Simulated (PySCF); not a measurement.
# C6H4F2: NMR shifts, spin-spin couplings and core binding energies in gas and solvents

Aim: compute the NMR shifts, spin-spin couplings and core binding energies of C6H4F2 (`Fc1ccc(F)cc1`), and see what a dielectric continuum does where one was used.

Computed with PySCF 2.14.0, with density-fitted response routines of our own, on a single molecule, in the gas phase or a continuum. Atoms are numbered from 0 throughout.

**The experiment to reproduce.**

G. Saielli, R. Bini, A. Bagno, Computational 19F NMR. 2. Organic compounds, RSC Adv. 2014, ESI (exp. from Berger-Braun-Kalinowski 1994 and Everett 1995) reports: 19F shift of F0, F5 against CFCl3 (phase not stated) -120.1 ppm.

From Chong, Molecules 2021, 26, 1947 (electron spectra of vapor-phase indole and four azaindoles), for the gas: C1s binding energy of C2 290.99 eV; C1s binding energy of C1 292.95 eV.

How close the calculation comes is told below.

## (1) Starting geometry

12 atoms, charge 0, multiplicity 1; geometry from: GFN2-xTB. The atoms were then displaced at random by about 0.01 Å, so the start is not that level's minimum.

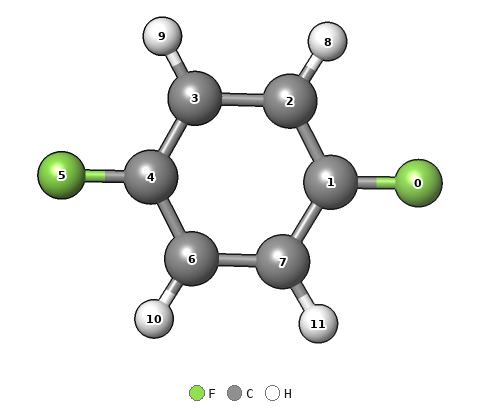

As it starts; fluorine green, carbon grey, hydrogen white, atoms numbered.

## (2) Relaxing the molecule at PBE0-D3(BJ)/def2-TZVP

Job settings and geometry (Å):

```
{"job": {"xc": "PBE0", "basis": "def2-TZVP", "d3": "d3bj", "grid": 2, "shake": 0.01, "kind": "geom"}, "charge": 0, "multiplicity": 1}
F     -2.663820    -0.374730    -0.066250
C     -1.354240    -0.179630    -0.038400
C     -0.549540    -1.292800    -0.024570
C      0.874970    -1.110090     0.015200
C      1.346320     0.168580     0.020620
F      2.681130     0.352790     0.061690
C      0.539270     1.288600     0.011630
C     -0.826240     1.118280    -0.027710
H     -0.966730    -2.271330    -0.007610
H      1.510310    -1.958130     0.046250
H      0.956670     2.273670     0.031380
H     -1.508430     1.956510    -0.031260
```

The run is started by

```sh
> OMP_NUM_THREADS=2 python probes_run.py task.json out
```

One launch serves the whole session: the jobs run in the order shown.

What it wrote:

```text
step   0  E = -430.43620730  max force = 0.053293
step   1  E = -430.42795761  max force = 0.028551
step   2  E = -430.43551720  max force = 0.018625
step   3  E = -430.43710571  max force = 0.016991
step   4  E = -430.43954775  max force = 0.004023
step   5  E = -430.43931466  max force = 0.005151
step   6  E = -430.43982361  max force = 0.001073
step   7  E = -430.43984235  max force = 0.000541
step   8  E = -430.43984269  max force = 0.000364
optimisation converged
```

It took 3.8 min on 2 threads of AMD EPYC 7R43, shared host; peak memory 1.5 GiB.

The steps of the relaxation: (the energy doesn't fall at every step)

| step | energy from step 0 (eV) | largest force component (eV/Å) |
| --- | --- | --- |
| 0 | 0.0000 | 2.7404 |
| 1 | 0.2245 | 1.4682 |
| 2 | 0.0188 | 0.9577 |
| 3 | -0.0244 | 0.8737 |
| 4 | -0.0909 | 0.2069 |
| 5 | -0.0846 | 0.2649 |
| 6 | -0.0984 | 0.0552 |
| 7 | -0.0989 | 0.0278 |
| 8 | -0.0989 | 0.0187 |

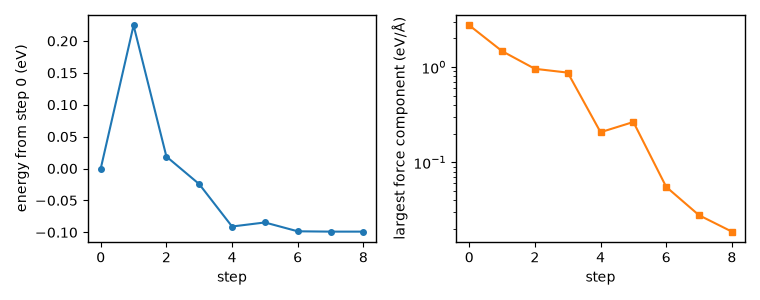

Energy and force, step by step.

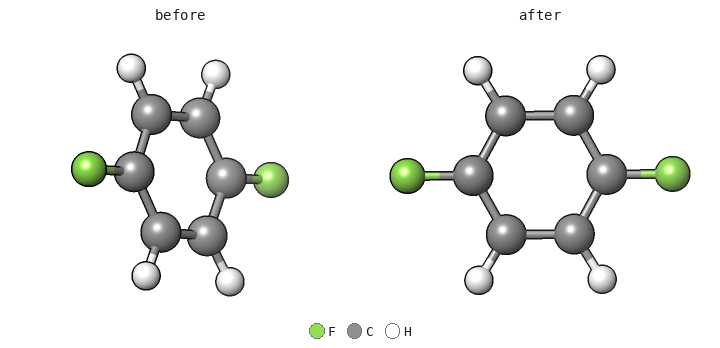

Before and after, at one scale.

Distances of close pairs at the start and the end, largest changes first:

| bond | before (Å) | after (Å) | change (Å) |
| --- | --- | --- | --- |
| C2–C3 | 1.437 | 1.387 | -0.050 |
| C3–H9 | 1.060 | 1.083 | +0.022 |
| C1–C7 | 1.401 | 1.381 | -0.020 |
| C2–H8 | 1.064 | 1.083 | +0.019 |
| C3–C4 | 1.363 | 1.381 | +0.019 |
| F0–C1 | 1.324 | 1.339 | +0.015 |
| C6–H10 | 1.070 | 1.083 | +0.013 |
| C6–C7 | 1.377 | 1.387 | +0.010 |

The final coordinates are the input of the step that follows.

| at the end point | value |
| --- | --- |
| point group (found at 0.08 Å tolerance) | D2h |
| rotational constants (GHz, main isotopes) | 5.714, 1.439, 1.149 |
| dipole moment (D) | 0.00 |

## (3) NMR shieldings: PBE0/pcSseg-2

Job settings and geometry (Å):

```
{"job": {"kind": "nmr", "xc": "PBE0", "basis": "pcSseg-2"}, "charge": 0, "multiplicity": 1}
F     -2.016235    -0.111514     1.790330
C     -1.015055    -0.057588     0.902218
C     -0.270468    -1.196003     0.662018
C      0.766066    -1.139391    -0.257202
C      1.021158     0.053852    -0.904682
F      2.022712     0.106472    -1.792453
C      0.277067     1.192731    -0.665469
C     -0.758832     1.135177     0.254388
H     -0.503773    -2.111361     1.190707
H      1.373468    -2.008776    -0.474357
H      0.509794     2.107959    -1.194766
H     -1.366180     2.004597     0.471360
```

Method: GIAO PBE0/pcSseg-2 NMR shielding, non-relativistic, gas phase.

What it wrote:

```text
coarse grid: 11168 points
cycle   1  E = -430.3642892418  dE =  1.476e+00  |g| = 6.177e-01  |ddm| = 3.449e+00
cycle   2  E = -430.3325544104  dE =  3.173e-02  |g| = 7.915e-01  |ddm| = 1.218e+00
cycle   3  E = -430.4265852347  dE = -9.403e-02  |g| = 8.811e-02  |ddm| = 6.809e-01
cycle   4  E = -430.4278183996  dE = -1.233e-03  |g| = 3.518e-02  |ddm| = 7.635e-02
cycle   5  E = -430.4280832114  dE = -2.648e-04  |g| = 7.972e-03  |ddm| = 2.899e-02
cycle   6  E = -430.4280949993  dE = -1.179e-05  |g| = 3.055e-03  |ddm| = 8.486e-03
cycle   7  E = -430.4280969352  dE = -1.936e-06  |g| = 1.612e-04  |ddm| = 2.485e-03
final grid: 111944 points
cycle   8  E = -430.4277618485  dE = -9.864e-05  |g| = 7.141e-03  |ddm| = 5.527e-02
cycle   9  E = -430.4277540139  dE =  7.835e-06  |g| = 9.948e-03  |ddm| = 1.286e-02
cycle  10  E = -430.4277735111  dE = -1.950e-05  |g| = 1.260e-03  |ddm| = 6.727e-03
cycle  11  E = -430.4277737495  dE = -2.385e-07  |g| = 2.874e-04  |ddm| = 1.640e-03
cycle  12  E = -430.4277737627  dE = -1.323e-08  |g| = 4.253e-05  |ddm| = 2.217e-04
cycle  13  E = -430.4277737631  dE = -3.264e-10  |g| = 1.022e-05  |ddm| = 3.615e-05
converged SCF energy = -430.4277737631

GIAO shielding tensors (ppm)
atom      isotropic    diamagn.    paramagn.     s11        s22        s33       span
  0 F      298.660     467.859    -169.199    219.370    306.247    370.363    150.993
  1 C       14.578     251.552    -236.974    -72.814     32.321     84.226    157.040
  2 C       60.660     255.192    -194.533    -25.956     41.146    166.789    192.745
  3 C       60.672     255.174    -194.502    -26.092     41.406    166.701    192.793
  4 C       14.546     251.521    -236.975    -72.811     32.229     84.219    157.030
  5 F      298.436     467.866    -169.430    218.936    306.134    370.237    151.301
  6 C       60.788     255.197    -194.409    -25.859     41.428    166.796    192.656
  7 C       60.681     255.178    -194.497    -25.919     41.171    166.791    192.709
  8 H       24.242      30.755      -6.513     21.116     24.330     27.279      6.164
  9 H       24.236      30.746      -6.510     21.111     24.315     27.280      6.169
 10 H       24.237      30.748      -6.511     21.114     24.328     27.269      6.155
 11 H       24.244      30.762      -6.518     21.112     24.334     27.285      6.173
```

Run time: 53 s. Hardware: 2 threads of AMD EPYC 7R43, shared host; peak memory 2.4 GiB.

Shifts follow as δ = σ(reference) − σ, with reference shieldings (ppm) from runs at the same level and on the same kind of geometry: 1H TMS 31.52, 13C TMS 186.0, 19F CFCl3 174.3. The references are single molecules in the gas phase, so shifts against H2O, NH3, PH3, H3PO4 or CFCl3 are not on the usual liquid scales and can be off by tens of ppm. Atoms listed in one row are averaged.

| atoms | environment | σ (ppm) | δ (ppm) | measured |
| --- | --- | --- | --- | --- |
| C1, C4 | aromatic carbon bearing fluorine | 14.6 | 171.5 | – |
| C2, C3, C6, C7 | aromatic CH | 60.7 | 125.3 | – |
| H8, H9, H10, H11 | hydrogen on an aromatic CH | 24.24 | 7.28 | – |
| F0, F5 | aryl fluorine | 298.5 | -124.2 | -120.1 |

Measured values: G. Saielli, R. Bini, A. Bagno, Computational 19F NMR. 2. Organic compounds, RSC Adv. 2014, ESI (exp. from Berger-Braun-Kalinowski 1994 and Everett 1995), against CFCl3.

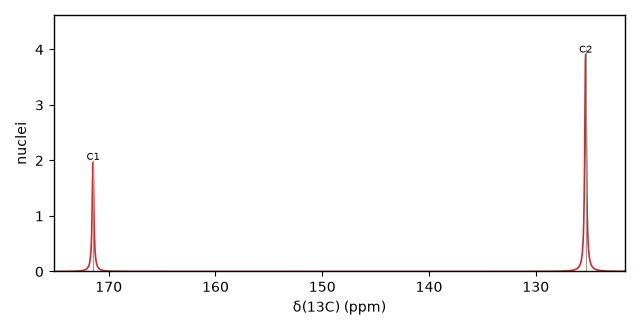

13C lines at the computed shifts, without couplings. Lines are broadened to a width of 0.18 ppm (Lorentzian).

Charges from the same density, by scheme (e):

| atoms | Mulliken | IAO | Hirshfeld | ESP fit |
| --- | --- | --- | --- | --- |
| F0, F5 | -0.27 | -0.28 | -0.09 | -0.22 |
| C1, C4 | 0.37 | 0.29 | 0.08 | 0.36 |
| C2, C3, C6, C7 | -0.09 | -0.18 | -0.06 | -0.26 |

Hirshfeld charges:

| atom | value (e) |
| --- | --- |
| F0 | -0.09 |
| C1 | 0.08 |
| C2 | -0.06 |
| C3 | -0.06 |
| C4 | 0.08 |
| F5 | -0.09 |
| C6 | -0.06 |
| C7 | -0.06 |
| H8 | 0.06 |
| H9 | 0.06 |
| H10 | 0.06 |
| H11 | 0.06 |

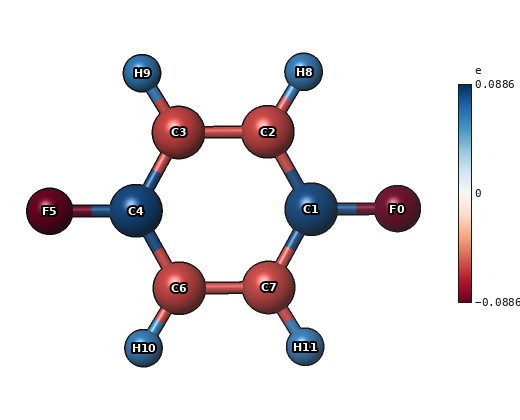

Hirshfeld charges, as colours on the atoms.

Mayer bond orders: F0–C1 0.83, C1–C2 1.49, C2–C3 1.29, C3–C4 1.49, C4–F5 0.83, C4–C6 1.49, C6–C7 1.29, C7–C1 1.49.

Ring of atoms C1, C2, C3, C4, C6, C7: NICS(0) -11.6, NICS(1) -10.1, NICS(1)zz -27.5 ppm (means of both faces).

The fields below are evaluated on a grid from the run's orbitals.

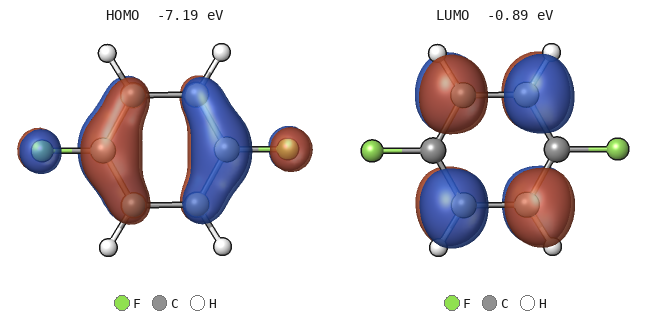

PBE0/pcSseg-2 orbitals near the gap, drawn at the value that encloses 70 % of each; the two colours are the two signs.

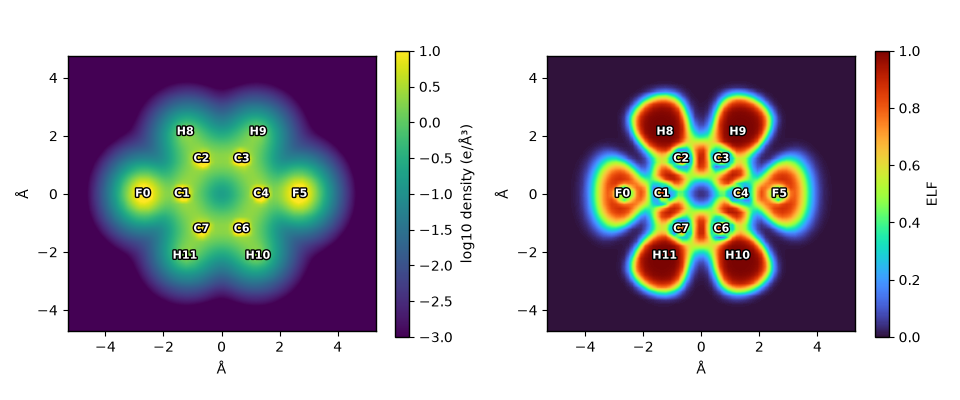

Density (left) and ELF (right) in a plane through or near 12 of the atoms.

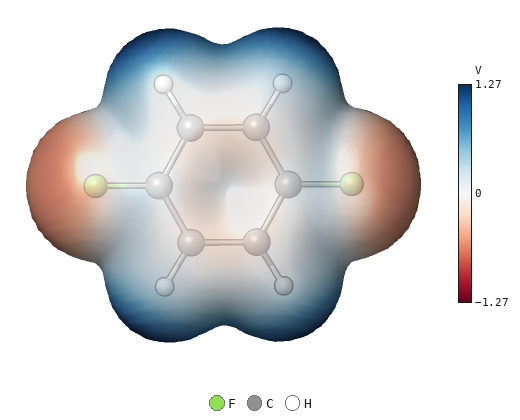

Electrostatic potential on the surface of density 0.002 e/bohr³; red is low, blue high. It runs from -0.63 V near F5 to 1.27 V near H10.

## (4) Nuclear shieldings: KT3/pcSseg-2

The job, as its differences from that of step 3:

```diff
@@ -1,2 +1,2 @@
-{"job": {"kind": "nmr", "xc": "PBE0", "basis": "pcSseg-2"}, "charge": 0, "multiplicity": 1}
+{"job": {"kind": "nmr", "xc": "KT3", "basis": "pcSseg-2", "pop": false}, "charge": 0, "multiplicity": 1}
 F     -2.016235    -0.111514     1.790330
```

Level: GIAO KT3/pcSseg-2 NMR shielding, non-relativistic, gas phase.

What it wrote:

```text
coarse grid: 11168 points
cycle   1  E = -436.9308399531  dE =  1.269e+00  |g| = 8.413e-01  |ddm| = 3.914e+00
cycle   2  E = -436.7427911098  dE =  1.880e-01  |g| = 1.382e+00  |ddm| = 2.861e+00
cycle   3  E = -437.0411791070  dE = -2.984e-01  |g| = 1.964e-01  |ddm| = 2.137e+00
cycle   4  E = -437.0486715822  dE = -7.492e-03  |g| = 5.928e-02  |ddm| = 1.779e-01
cycle   5  E = -437.0494428985  dE = -7.713e-04  |g| = 1.594e-02  |ddm| = 4.291e-02
cycle   6  E = -437.0494958974  dE = -5.300e-05  |g| = 6.247e-03  |ddm| = 2.359e-02
cycle   7  E = -437.0495046386  dE = -8.741e-06  |g| = 4.344e-04  |ddm| = 4.679e-03
final grid: 111944 points
cycle   8  E = -437.0539612483  dE = -4.416e-04  |g| = 2.666e-02  |ddm| = 3.946e-01
cycle   9  E = -437.0536730680  dE =  2.882e-04  |g| = 5.040e-02  |ddm| = 6.415e-02
cycle  10  E = -437.0540578266  dE = -3.848e-04  |g| = 2.912e-03  |ddm| = 4.347e-02
cycle  11  E = -437.0540597022  dE = -1.876e-06  |g| = 8.100e-04  |ddm| = 2.516e-03
cycle  12  E = -437.0540598367  dE = -1.345e-07  |g| = 2.493e-04  |ddm| = 9.359e-04
cycle  13  E = -437.0540598513  dE = -1.456e-08  |g| = 8.172e-05  |ddm| = 2.480e-04
cycle  14  E = -437.0540598527  dE = -1.440e-09  |g| = 4.058e-05  |ddm| = 9.319e-05
cycle  15  E = -437.0540598532  dE = -4.524e-10  |g| = 3.660e-06  |ddm| = 3.749e-05
converged SCF energy = -437.0540598532

GIAO shielding tensors (ppm)
atom      isotropic    diamagn.    paramagn.     s11        s22        s33       span
  0 F      284.699     468.296    -183.597    204.979    297.284    351.833    146.853
  1 C       21.819     254.360    -232.541    -50.970     34.954     81.472    132.442
  2 C       69.202     258.651    -189.449     -8.632     54.279    161.958    170.590
  3 C       69.212     258.634    -189.422     -8.760     54.514    161.882    170.642
  4 C       21.792     254.331    -232.539    -50.972     34.872     81.475    132.447
  5 F      284.482     468.292    -183.810    204.568    297.156    351.720    147.152
  6 C       69.318     258.653    -189.335     -8.543     54.533    161.964    170.506
  7 C       69.221     258.643    -189.422     -8.604     54.300    161.967    170.572
  8 H       24.629      30.056      -5.427     21.648     24.955     27.285      5.637
  9 H       24.624      30.045      -5.422     21.644     24.941     27.286      5.643
 10 H       24.625      30.049      -5.424     21.646     24.953     27.275      5.629
 11 H       24.631      30.069      -5.438     21.644     24.959     27.291      5.647
```

It took 62 s on 2 threads of AMD EPYC 7R43, shared host; peak memory 1.7 GiB.

Key values: δ C1 161.4, C2 114.0, F0 -139.1, H8 7.00 ppm (means over like atoms).

## (5) Nuclear shieldings: wB97X-D/pcSseg-2

The job, as its differences from that of step 4:

```diff
@@ -1,2 +1,2 @@
-{"job": {"kind": "nmr", "xc": "KT3", "basis": "pcSseg-2", "pop": false}, "charge": 0, "multiplicity": 1}
+{"job": {"kind": "nmr", "xc": "wB97X-D", "basis": "pcSseg-2", "pop": false}, "charge": 0, "multiplicity": 1}
 F     -2.016235    -0.111514     1.790330
```

Method: GIAO wB97X-D/pcSseg-2 NMR shielding, non-relativistic, gas phase.

What it wrote:

```text
coarse grid: 11168 points
cycle   1  E = -430.6699331085  dE =  1.759e+00  |g| = 6.690e-01  |ddm| = 3.325e+00
cycle   2  E = -430.6741217847  dE = -4.189e-03  |g| = 7.253e-01  |ddm| = 9.330e-01
cycle   3  E = -430.7463136509  dE = -7.219e-02  |g| = 6.888e-02  |ddm| = 4.945e-01
cycle   4  E = -430.7470422956  dE = -7.286e-04  |g| = 2.749e-02  |ddm| = 4.935e-02
cycle   5  E = -430.7472006968  dE = -1.584e-04  |g| = 8.019e-03  |ddm| = 3.082e-02
cycle   6  E = -430.7472147261  dE = -1.403e-05  |g| = 1.301e-03  |ddm| = 6.483e-03
cycle   7  E = -430.7472152404  dE = -5.143e-07  |g| = 4.680e-04  |ddm| = 1.664e-03
final grid: 111944 points
cycle   8  E = -430.7512936071  dE = -2.414e-04  |g| = 1.176e-02  |ddm| = 6.291e-02
cycle   9  E = -430.7512867346  dE =  6.873e-06  |g| = 1.403e-02  |ddm| = 1.725e-02
cycle  10  E = -430.7513146974  dE = -2.796e-05  |g| = 4.729e-04  |ddm| = 7.908e-03
cycle  11  E = -430.7513147350  dE = -3.757e-08  |g| = 3.024e-04  |ddm| = 1.203e-03
cycle  12  E = -430.7513147550  dE = -2.000e-08  |g| = 4.022e-05  |ddm| = 2.601e-04
cycle  13  E = -430.7513147556  dE = -5.514e-10  |g| = 1.830e-05  |ddm| = 1.009e-04
converged SCF energy = -430.7513147556

GIAO shielding tensors (ppm)
atom      isotropic    diamagn.    paramagn.     s11        s22        s33       span
  0 F      305.338     468.582    -163.244    229.193    313.411    373.411    144.217
  1 C       13.241     251.523    -238.282    -77.209     32.674     84.259    161.469
  2 C       59.075     253.564    -194.489    -29.703     40.004    166.923    196.626
  3 C       59.086     253.535    -194.449    -29.834     40.261    166.831    196.665
  4 C       13.208     251.501    -238.294    -77.206     32.578     84.251    161.457
  5 F      305.118     468.596    -163.479    228.760    313.306    373.287    144.526
  6 C       59.207     253.564    -194.358    -29.602     40.291    166.931    196.533
  7 C       59.094     253.545    -194.451    -29.660     40.021    166.921    196.581
  8 H       24.326      30.811      -6.485     21.219     24.372     27.387      6.167
  9 H       24.320      30.801      -6.481     21.214     24.358     27.388      6.173
 10 H       24.322      30.803      -6.482     21.218     24.370     27.377      6.159
 11 H       24.328      30.816      -6.488     21.215     24.377     27.393      6.177
```

Wall time 53 s (2 threads of AMD EPYC 7R43, shared host); peak memory 2.5 GiB.

In short: δ C1 173.1, C2 127.2, F0 -120.3, H8 7.31 ppm (means over like atoms).

## (6) NMR shieldings: B97-2/pcSseg-2

The job, as its differences from that of step 5:

```diff
@@ -1,2 +1,2 @@
-{"job": {"kind": "nmr", "xc": "wB97X-D", "basis": "pcSseg-2", "pop": false}, "charge": 0, "multiplicity": 1}
+{"job": {"kind": "nmr", "xc": "B97-2", "basis": "pcSseg-2", "pop": false}, "charge": 0, "multiplicity": 1}
 F     -2.016235    -0.111514     1.790330
```

With the program's defaults for keys left out, this is: GIAO B97-2/pcSseg-2 NMR shielding, non-relativistic, gas phase.

What it wrote:

```text
coarse grid: 11168 points
cycle   1  E = -430.6814225609  dE =  1.432e+00  |g| = 6.625e-01  |ddm| = 3.428e+00
cycle   2  E = -430.6345122637  dE =  4.691e-02  |g| = 8.860e-01  |ddm| = 1.440e+00
cycle   3  E = -430.7512263335  dE = -1.167e-01  |g| = 9.875e-02  |ddm| = 8.394e-01
cycle   4  E = -430.7529020793  dE = -1.676e-03  |g| = 3.628e-02  |ddm| = 8.759e-02
cycle   5  E = -430.7531862387  dE = -2.842e-04  |g| = 8.318e-03  |ddm| = 2.905e-02
cycle   6  E = -430.7531995144  dE = -1.328e-05  |g| = 3.197e-03  |ddm| = 9.348e-03
cycle   7  E = -430.7532016480  dE = -2.134e-06  |g| = 1.189e-04  |ddm| = 2.592e-03
final grid: 111944 points
cycle   8  E = -430.7472702638  dE = -1.150e-04  |g| = 7.561e-03  |ddm| = 8.798e-02
cycle   9  E = -430.7472635315  dE =  6.732e-06  |g| = 1.022e-02  |ddm| = 1.533e-02
cycle  10  E = -430.7472777356  dE = -1.420e-05  |g| = 9.924e-04  |ddm| = 8.428e-03
cycle  11  E = -430.7472779333  dE = -1.977e-07  |g| = 2.566e-04  |ddm| = 9.357e-04
cycle  12  E = -430.7472779494  dE = -1.602e-08  |g| = 2.429e-05  |ddm| = 2.181e-04
cycle  13  E = -430.7472779494  dE = -9.516e-11  |g| = 8.288e-06  |ddm| = 2.862e-05
converged SCF energy = -430.7472779494

GIAO shielding tensors (ppm)
atom      isotropic    diamagn.    paramagn.     s11        s22        s33       span
  0 F      299.793     468.365    -168.572    221.207    307.547    370.625    149.418
  1 C       16.764     252.046    -235.283    -67.483     33.719     84.055    151.538
  2 C       62.661     255.461    -192.799    -22.034     44.048    165.970    188.004
  3 C       62.673     255.442    -192.769    -22.168     44.303    165.885    188.054
  4 C       16.733     252.015    -235.283    -67.481     33.629     84.050    151.531
  5 F      299.573     468.370    -168.797    220.782    307.433    370.505    149.724
  6 C       62.788     255.465    -192.677    -21.939     44.324    165.977    187.916
  7 C       62.682     255.447    -192.764    -21.999     44.071    165.974    187.973
  8 H       24.418      30.812      -6.394     21.304     24.549     27.401      6.098
  9 H       24.412      30.802      -6.390     21.299     24.534     27.403      6.103
 10 H       24.413      30.805      -6.392     21.302     24.547     27.391      6.090
 11 H       24.420      30.819      -6.399     21.300     24.553     27.407      6.107
```

It took 46 s on 2 threads of AMD EPYC 7R43, shared host; peak memory 2.4 GiB.

Key values: δ C1 168.6, C2 122.7, F0 -123.7, H8 7.22 ppm (means over like atoms).

[end of part 1 of 3]
